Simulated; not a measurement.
Geometry relaxation of CH₇NOSi (part 1 of 3)

CH₇NOSi, SMILES C=O.[SiH3]N, computed with RKS PBE-D4/def2-SVP.

Figures and captions count atoms from 1; the log counts them from 0 in places.

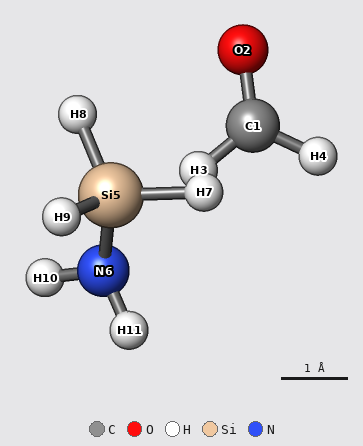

The structure as given in the input (ball-and-stick view, seen at a tilt; atoms are numbered from 1 in the order of the input). Bond lengths as drawn: C–H 1.10 Å, C–O 1.19 Å, H–N 1.01 Å, H–Si 1.46 to 1.47 Å and N–Si 1.73 Å.

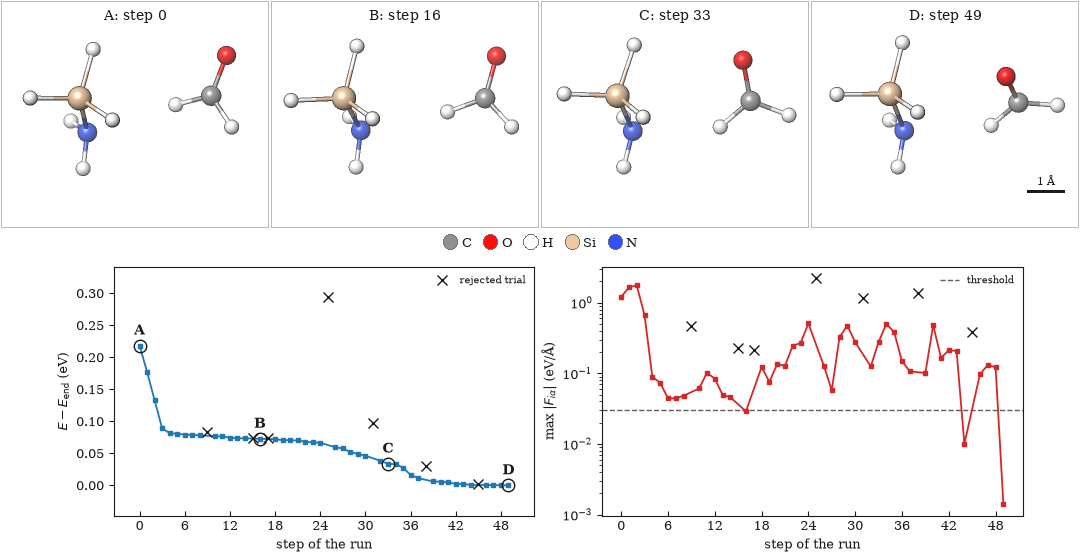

Frames of the relaxation (ball-and-stick view, seen at a tilt) above the curves, on which the letters mark them (the first geometry is step 0 here and step 1 in the log).

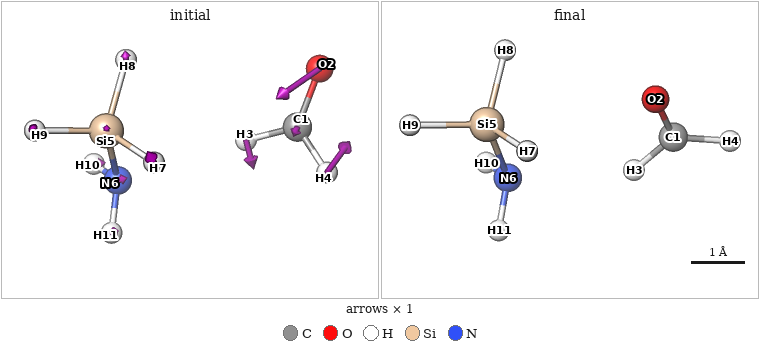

Before (left) and after (right) the relaxation, at one scale (ball-and-stick view, seen at a tilt). The pink arrows give the displacements, at true length. The largest move after the best rigid fit is that of O2, 1.28 Å. Largest moves by element: O 1.28 Å, H 1.10 Å, C 0.23 Å, N 0.21 Å, Si 0.12 Å. Among the contacts that change: Si5–H9 1.472 → 1.517 Å, Si5–H7 1.461 → 1.500 Å, Si5–N6 1.728 → 1.765 Å, C1–H3 1.099 → 1.128 Å. Among the angles that change: N6–Si5–H7 104.4° → 108.1°, N6–Si5–H8 104.8° → 107.9°, H8–Si5–H9 109.5° → 106.9°. Over 49 geometry steps the energy falls by 0.218 eV. Largest force component: 1.2 eV/Å at the start, 0.0014 eV/Å at the end. The line search rejected the trial steps at points 9, 15, 17, 25, 31, 38, 45 (counted from 0) and went back. (Atoms are counted from 1 in the order of the input.)

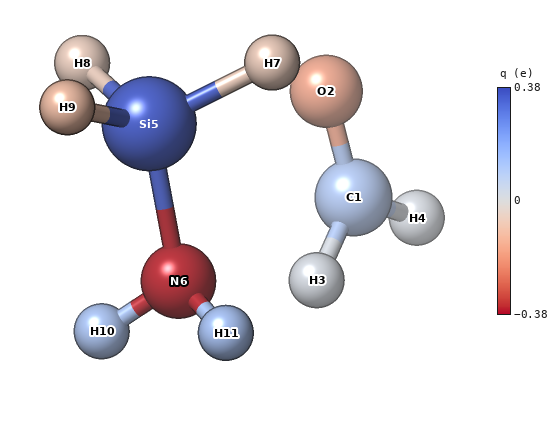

Mulliken charges, as the colour of each atom (ball-and-stick view, seen at a tilt; atoms are numbered from 1 in the order of the input; Mulliken charges depend strongly on the basis). By element: C +0.13, O −0.18, H −0.10 to +0.12, Si +0.35 and N −0.36 e.

The input and output of the run follow.

**Input**
```yaml
crystal:
  periodic: [false, false, false]
  atoms:
    - {symbol: C, position_ang: [-0.002000, -0.018900, -2.359500]}
    - {symbol: O, position_ang: [-0.856600, 0.604400, -2.913700]}
    - {symbol: H, position_ang: [-0.169600, -0.562400, -1.418700]}
    - {symbol: H, position_ang: [1.026800, -0.089000, -2.754200]}
    - {symbol: Si, position_ang: [-0.066700, 0.690900, 1.370200]}
    - {symbol: N, position_ang: [0.090200, -1.007300, 1.094300]}
    - {symbol: H, position_ang: [1.081200, 1.277500, 0.681800]}
    - {symbol: H, position_ang: [-1.350300, 1.048400, 0.776100]}
    - {symbol: H, position_ang: [-0.047000, 1.103300, 2.783000]}
    - {symbol: H, position_ang: [-0.668700, -1.601700, 1.391600]}
    - {symbol: H, position_ang: [0.962600, -1.445200, 1.349100]}
basis:
  gaussian: {orbitals: def2-SVP}
hamiltonian: {xc: pbe, dispersion: d4}
relax: {f_tol: 0.03, max_steps: 250}
```

Run as:
```bash
dft run in.yaml --threads 4 --pin off --events-out ev --progress --plain --max-ram 9574MiB
```

**What the program printed**
```
Functional definition: PBE
  name "PBE"
  cite "Perdew, Burke & Ernzerhof, Phys. Rev. Lett. 77, 3865 (1996) doi:10.1103/PhysRevLett.77.3865"
  parent pbe
  parameter kappa = 0.804
  parameter beta = 0.06672455060314922
  exchange = pbe_x(kappa = kappa, mu = beta*pi^2/3)
  correlation = pbe_c(beta = beta)
1075 factors; their error is unknown
mean field evaluation 1: about -12539.5329 eV, gradient 6.9e1 eV
mean field evaluation 2: about -12509.9365 eV, gradient 1.3e2 eV
mean field evaluation 4: about -12548.7167 eV, gradient 1.7e1 eV
mean field evaluation 8: about -12549.2852 eV, gradient 1.2e-1 eV
mean field evaluation 16: about -12549.2247 eV, gradient 8.0e-5 eV
mean field -12549.22471306 eV, -461.1755020351 hartree, gradient 1.7e-5 eV, S^2 0.000000; 0 other end points of the search recorded, 0 dependent functions left out
the calculation of the forces begins
reference -12549.22474917 eV, -461.1755033620 hartree; 21, 21 occupied and 74, 74 virtual orbitals, 1075 factors
relax step   1: F+E_penalty+E_count = -12549.37780489 eV  Δ(F+E_penalty+E_count) = +0.000e0 eV  max|allowed force component| = 1.206e0 eV/Å  Δτ_max = 0.0000 Å  (27 SCF iters, accepted)
these checks for a lower state are left out or cut short: starts, cluster_reference, orbital_swaps, neighbouring_geometries, increment
1075 factors; their error is unknown
mean field -12549.26807598 eV, -461.1770955927 hartree, gradient 1.2e-5 eV, S^2 0.000000; 0 other end points of the search recorded, 0 dependent functions left out
[... from here on the field's lines of each further geometry are left out, up to the last ...]
relax step   2: F+E_penalty+E_count = -12549.41910835 eV  Δ(F+E_penalty+E_count) = -4.130e-2 eV  max|allowed force component| = 1.648e0 eV/Å  Δτ_max = 0.0995 Å  (28 SCF iters, accepted)
relax step   3: F+E_penalty+E_count = -12549.46338038 eV  Δ(F+E_penalty+E_count) = -4.427e-2 eV  max|allowed force component| = 1.760e0 eV/Å  Δτ_max = 0.1198 Å  (33 SCF iters, accepted)
relax step   4: F+E_penalty+E_count = -12549.50715912 eV  Δ(F+E_penalty+E_count) = -4.378e-2 eV  max|allowed force component| = 6.655e-1 eV/Å  Δτ_max = 0.0194 Å  (29 SCF iters, accepted)
relax step   5: F+E_penalty+E_count = -12549.51445210 eV  Δ(F+E_penalty+E_count) = -7.293e-3 eV  max|allowed force component| = 8.918e-2 eV/Å  Δτ_max = 0.0303 Å  (30 SCF iters, accepted)
relax step   6: F+E_penalty+E_count = -12549.51563443 eV  Δ(F+E_penalty+E_count) = -1.182e-3 eV  max|allowed force component| = 7.357e-2 eV/Å  Δτ_max = 0.0309 Å  (29 SCF iters, accepted)
relax step   7: F+E_penalty+E_count = -12549.51681680 eV  Δ(F+E_penalty+E_count) = -1.182e-3 eV  max|allowed force component| = 4.444e-2 eV/Å  Δτ_max = 0.0662 Å  (29 SCF iters, accepted)
relax step   8: F+E_penalty+E_count = -12549.51727835 eV  Δ(F+E_penalty+E_count) = -4.615e-4 eV  max|allowed force component| = 4.435e-2 eV/Å  Δτ_max = 0.0217 Å  (29 SCF iters, accepted)
relax step   9: F+E_penalty+E_count = -12549.51806214 eV  Δ(F+E_penalty+E_count) = -7.838e-4 eV  max|allowed force component| = 4.829e-2 eV/Å  Δτ_max = 0.0513 Å  (28 SCF iters, accepted)
relax step  10: F+E_penalty+E_count = -12549.51273824 eV  Δ(F+E_penalty+E_count) = +5.324e-3 eV  max|allowed force component| = 4.608e-1 eV/Å  Δτ_max = 0.1821 Å  (29 SCF iters, rejected (line search))
relax step  11: F+E_penalty+E_count = -12549.51912081 eV  Δ(F+E_penalty+E_count) = -1.059e-3 eV  max|allowed force component| = 6.110e-2 eV/Å  Δτ_max = 0.0361 Å  (30 SCF iters, accepted)
relax step  12: F+E_penalty+E_count = -12549.51972096 eV  Δ(F+E_penalty+E_count) = -6.002e-4 eV  max|allowed force component| = 1.022e-1 eV/Å  Δτ_max = 0.0352 Å  (29 SCF iters, accepted)
relax step  13: F+E_penalty+E_count = -12549.52144525 eV  Δ(F+E_penalty+E_count) = -1.724e-3 eV  max|allowed force component| = 8.425e-2 eV/Å  Δτ_max = 0.0952 Å  (28 SCF iters, accepted)
relax step  14: F+E_penalty+E_count = -12549.52253102 eV  Δ(F+E_penalty+E_count) = -1.086e-3 eV  max|allowed force component| = 4.983e-2 eV/Å  Δτ_max = 0.0394 Å  (28 SCF iters, accepted)
relax step  15: F+E_penalty+E_count = -12549.52266087 eV  Δ(F+E_penalty+E_count) = -1.299e-4 eV  max|allowed force component| = 4.585e-2 eV/Å  Δτ_max = 0.0038 Å  (23 SCF iters, accepted)
relax step  16: F+E_penalty+E_count = -12549.52159228 eV  Δ(F+E_penalty+E_count) = +1.069e-3 eV  max|allowed force component| = 2.321e-1 eV/Å  Δτ_max = 0.1967 Å  (28 SCF iters, rejected (line search))
relax step  17: F+E_penalty+E_count = -12549.52343822 eV  Δ(F+E_penalty+E_count) = -7.773e-4 eV  max|allowed force component| = 2.903e-2 eV/Å  Δτ_max = 0.0398 Å  (29 SCF iters, accepted)
relax step  18: F+E_penalty+E_count = -12549.52260136 eV  Δ(F+E_penalty+E_count) = +8.369e-4 eV  max|allowed force component| = 2.149e-1 eV/Å  Δτ_max = 0.0976 Å  (28 SCF iters, rejected (line search))
relax step  19: F+E_penalty+E_count = -12549.52404301 eV  Δ(F+E_penalty+E_count) = -6.048e-4 eV  max|allowed force component| = 1.225e-1 eV/Å  Δτ_max = 0.0479 Å  (29 SCF iters, accepted)
relax step  20: F+E_penalty+E_count = -12549.52531539 eV  Δ(F+E_penalty+E_count) = -1.272e-3 eV  max|allowed force component| = 7.608e-2 eV/Å  Δτ_max = 0.0485 Å  (29 SCF iters, accepted)
relax step  21: F+E_penalty+E_count = -12549.52562321 eV  Δ(F+E_penalty+E_count) = -3.078e-4 eV  max|allowed force component| = 1.348e-1 eV/Å  Δτ_max = 0.0329 Å  (29 SCF iters, accepted)
relax step  22: F+E_penalty+E_count = -12549.52599540 eV  Δ(F+E_penalty+E_count) = -3.722e-4 eV  max|allowed force component| = 1.283e-1 eV/Å  Δτ_max = 0.0123 Å  (29 SCF iters, accepted)
relax step  23: F+E_penalty+E_count = -12549.52781352 eV  Δ(F+E_penalty+E_count) = -1.818e-3 eV  max|allowed force component| = 2.474e-1 eV/Å  Δτ_max = 0.0895 Å  (28 SCF iters, accepted)
relax step  24: F+E_penalty+E_count = -12549.52902756 eV  Δ(F+E_penalty+E_count) = -1.214e-3 eV  max|allowed force component| = 2.677e-1 eV/Å  Δτ_max = 0.0302 Å  (28 SCF iters, accepted)
relax step  25: F+E_penalty+E_count = -12549.52952100 eV  Δ(F+E_penalty+E_count) = -4.934e-4 eV  max|allowed force component| = 5.089e-1 eV/Å  Δτ_max = 0.0915 Å  (28 SCF iters, accepted)
relax step  26: F+E_penalty+E_count = -12549.30144279 eV  Δ(F+E_penalty+E_count) = +2.281e-1 eV  max|allowed force component| = 2.250e0 eV/Å  Δτ_max = 0.1970 Å  (30 SCF iters, rejected (line search))
relax step  27: F+E_penalty+E_count = -12549.53660447 eV  Δ(F+E_penalty+E_count) = -7.083e-3 eV  max|allowed force component| = 1.267e-1 eV/Å  Δτ_max = 0.0984 Å  (29 SCF iters, accepted)
relax step  28: F+E_penalty+E_count = -12549.53841629 eV  Δ(F+E_penalty+E_count) = -1.812e-3 eV  max|allowed force component| = 5.775e-2 eV/Å  Δτ_max = 0.0335 Å  (28 SCF iters, accepted)
relax step  29: F+E_penalty+E_count = -12549.54416283 eV  Δ(F+E_penalty+E_count) = -5.747e-3 eV  max|allowed force component| = 3.274e-1 eV/Å  Δτ_max = 0.1460 Å  (27 SCF iters, accepted)
relax step  30: F+E_penalty+E_count = -12549.54675029 eV  Δ(F+E_penalty+E_count) = -2.587e-3 eV  max|allowed force component| = 4.756e-1 eV/Å  Δτ_max = 0.1037 Å  (28 SCF iters, accepted)
relax step  31: F+E_penalty+E_count = -12549.54983932 eV  Δ(F+E_penalty+E_count) = -3.089e-3 eV  max|allowed force component| = 2.760e-1 eV/Å  Δτ_max = 0.0485 Å  (29 SCF iters, accepted)
relax step  32: F+E_penalty+E_count = -12549.49938565 eV  Δ(F+E_penalty+E_count) = +5.045e-2 eV  max|allowed force component| = 1.183e0 eV/Å  Δτ_max = 0.1965 Å  (28 SCF iters, rejected (line search))
relax step  33: F+E_penalty+E_count = -12549.55770667 eV  Δ(F+E_penalty+E_count) = -7.867e-3 eV  max|allowed force component| = 1.253e-1 eV/Å  Δτ_max = 0.0983 Å  (29 SCF iters, accepted)
relax step  34: F+E_penalty+E_count = -12549.56238245 eV  Δ(F+E_penalty+E_count) = -4.676e-3 eV  max|allowed force component| = 2.771e-1 eV/Å  Δτ_max = 0.0963 Å  (28 SCF iters, accepted)
relax step  35: F+E_penalty+E_count = -12549.56312246 eV  Δ(F+E_penalty+E_count) = -7.400e-4 eV  max|allowed force component| = 5.030e-1 eV/Å  Δτ_max = 0.1423 Å  (27 SCF iters, accepted)
relax step  36: F+E_penalty+E_count = -12549.56842596 eV  Δ(F+E_penalty+E_count) = -5.304e-3 eV  max|allowed force component| = 3.823e-1 eV/Å  Δτ_max = 0.0213 Å  (29 SCF iters, accepted)
relax step  37: F+E_penalty+E_count = -12549.57980085 eV  Δ(F+E_penalty+E_count) = -1.137e-2 eV  max|allowed force component| = 1.488e-1 eV/Å  Δτ_max = 0.1156 Å  (29 SCF iters, accepted)
relax step  38: F+E_penalty+E_count = -12549.58482315 eV  Δ(F+E_penalty+E_count) = -5.022e-3 eV  max|allowed force component| = 1.070e-1 eV/Å  Δτ_max = 0.0861 Å  (28 SCF iters, accepted)
relax step  39: F+E_penalty+E_count = -12549.56519642 eV  Δ(F+E_penalty+E_count) = +1.963e-2 eV  max|allowed force component| = 1.371e0 eV/Å  Δτ_max = 0.1997 Å  (33 SCF iters, rejected (line search))
relax step  40: F+E_penalty+E_count = -12549.59000742 eV  Δ(F+E_penalty+E_count) = -5.184e-3 eV  max|allowed force component| = 1.011e-1 eV/Å  Δτ_max = 0.0999 Å  (29 SCF iters, accepted)
relax step  41: F+E_penalty+E_count = -12549.59031290 eV  Δ(F+E_penalty+E_count) = -3.055e-4 eV  max|allowed force component| = 4.821e-1 eV/Å  Δτ_max = 0.0967 Å  (27 SCF iters, accepted)
relax step  42: F+E_penalty+E_count = -12549.59154236 eV  Δ(F+E_penalty+E_count) = -1.229e-3 eV  max|allowed force component| = 1.656e-1 eV/Å  Δτ_max = 0.1500 Å  (34 SCF iters, accepted)
relax step  43: F+E_penalty+E_count = -12549.59378045 eV  Δ(F+E_penalty+E_count) = -2.238e-3 eV  max|allowed force component| = 2.120e-1 eV/Å  Δτ_max = 0.0865 Å  (28 SCF iters, accepted)
relax step  44: F+E_penalty+E_count = -12549.59391354 eV  Δ(F+E_penalty+E_count) = -1.331e-4 eV  max|allowed force component| = 2.084e-1 eV/Å  Δτ_max = 0.0042 Å  (22 SCF iters, accepted)
relax step  45: F+E_penalty+E_count = -12549.59547110 eV  Δ(F+E_penalty+E_count) = -1.558e-3 eV  max|allowed force component| = 1.004e-2 eV/Å  Δτ_max = 0.0365 Å  (27 SCF iters, accepted)
relax step  46: F+E_penalty+E_count = -12549.59392665 eV  Δ(F+E_penalty+E_count) = +1.544e-3 eV  max|allowed force component| = 3.800e-1 eV/Å  Δτ_max = 0.0661 Å  (29 SCF iters, rejected (line search))
relax step  47: F+E_penalty+E_count = -12549.59574623 eV  Δ(F+E_penalty+E_count) = -2.751e-4 eV  max|allowed force component| = 9.793e-2 eV/Å  Δτ_max = 0.0322 Å  (27 SCF iters, accepted)
relax step  48: F+E_penalty+E_count = -12549.59575177 eV  Δ(F+E_penalty+E_count) = -5.536e-6 eV  max|allowed force component| = 1.309e-1 eV/Å  Δτ_max = 0.0231 Å  (29 SCF iters, accepted)
relax step  49: F+E_penalty+E_count = -12549.59590458 eV  Δ(F+E_penalty+E_count) = -1.528e-4 eV  max|allowed force component| = 1.222e-1 eV/Å  Δτ_max = 0.0063 Å  (29 SCF iters, accepted)
the calculation of the forces begins
reference -12549.42616130 eV, -461.1829051212 hartree; 21, 21 occupied and 74, 74 virtual orbitals, 1075 factors
relax step  50: F+E_penalty+E_count = -12549.59613713 eV  Δ(F+E_penalty+E_count) = -2.326e-4 eV  max|allowed force component| = 1.405e-3 eV/Å  Δτ_max = 0.0153 Å  (28 SCF iters, accepted)
1075 factors; their error is unknown
mean field -12549.42612514 eV, -461.1829037923 hartree, gradient 2.2e-5 eV, S^2 0.000000; 1 other end points of the search recorded, 0 dependent functions left out
the calculation of the forces begins
reference -12549.42616130 eV, -461.1829051212 hartree; 21, 21 occupied and 74, 74 virtual orbitals, 1075 factors
Total energy: -12549.59617330 eV, -461.1891529468 hartree
Atom 0 at     0.157865    -0.169610    -2.269548 Å, force     0.000054    -0.000680    -0.000516 eV/Å
Atom 1 at    -0.120707     0.952346    -1.904049 Å, force     0.001405    -0.000146     0.000031 eV/Å
Atom 2 at     0.302706    -1.006089    -1.526942 Å, force    -0.001327     0.000530     0.001009 eV/Å
Atom 3 at     0.283776    -0.424213    -3.365956 Å, force    -0.000905     0.000153    -0.000507 eV/Å
Atom 4 at    -0.210756     0.749848     1.351565 Å, force    -0.001076    -0.000210     0.001246 eV/Å
Atom 5 at     0.119628    -0.923941     0.899475 Å, force    -0.000535     0.000653     0.000323 eV/Å
Atom 6 at     0.918552     1.600416     0.850063 Å, force     0.000038     0.000074     0.000782 eV/Å
Atom 7 at    -1.533253     1.135749     0.758789 Å, force     0.000501     0.000812    -0.000718 eV/Å
Atom 8 at    -0.309984     0.987609     2.846924 Å, force    -0.000744     0.000253    -0.000922 eV/Å
Atom 9 at    -0.619953    -1.596716     1.128418 Å, force     0.001379    -0.000810    -0.000281 eV/Å
Atom 10 at     1.012027    -1.305398     1.231261 Å, force     0.001211    -0.000630    -0.000448 eV/Å
Dipole moment:     0.119455    -0.591795     0.035244 e Å
```

**Trajectory as extended XYZ (Å, eV, eV/Å), 43 of the 50 frames kept, from step=1 to step=50**
```
11
Properties=species:S:1:pos:R:3:forces:R:3 step=1 energy=-12549.37781
C    -0.0020   -0.0189   -2.3595    0.4184  -0.3486   0.2733
O    -0.8566    0.6044   -2.9137   -1.2058   0.8951  -0.7821
H    -0.1696   -0.5624   -1.4187   -0.1163  -0.5066   0.8543
H     1.0268   -0.0890   -2.7542    0.9137  -0.0570  -0.3507
Si   -0.0667    0.6909    1.3702    0.0446  -0.3684   0.0710
N     0.0902   -1.0073    1.0943    0.0001  -0.1910  -0.3790
H     1.0812    1.2775    0.6818    0.5663   0.5368  -0.3459
H    -1.3503    1.0484    0.7761   -0.6924   0.4114  -0.3111
H    -0.0470    1.1033    2.7830    0.0006   0.3499   0.6812
H    -0.6687   -1.6017    1.3916   -0.5567  -0.4161   0.1593
H     0.9626   -1.4452    1.3491    0.6274  -0.3055   0.1298
11
Properties=species:S:1:pos:R:3:forces:R:3 step=2 energy=-12549.41911
C    -0.0145   -0.1000   -2.4157    0.0764   1.6479   0.5856
O    -0.8781    0.6280   -2.8719    0.1292  -0.6801  -0.1162
H    -0.1206   -0.6061   -1.4172   -0.1790  -0.5681  -0.0906
H     1.0509   -0.0520   -2.7955   -0.0171  -0.4279  -0.3550
Si   -0.0664    0.6820    1.3854   -0.0238   0.0960   0.0127
N     0.0825   -1.0311    1.0970    0.0237  -0.1453  -0.1143
H     1.0818    1.3427    0.6960    0.1524   0.0945  -0.0948
H    -1.3629    1.1158    0.7900   -0.1733   0.0710  -0.0823
H    -0.0468    1.1392    2.8154    0.0072   0.0395   0.2056
H    -0.6912   -1.6341    1.3794   -0.1290  -0.0725   0.0241
H     0.9652   -1.4844    1.3370    0.1333  -0.0551   0.0251
```

Time and hardware: the run behind this (11 atoms in its input) needed 48 s (wall time) on 4 threads of Arm Neoverse V1. The host was shared, and the program was a development build.
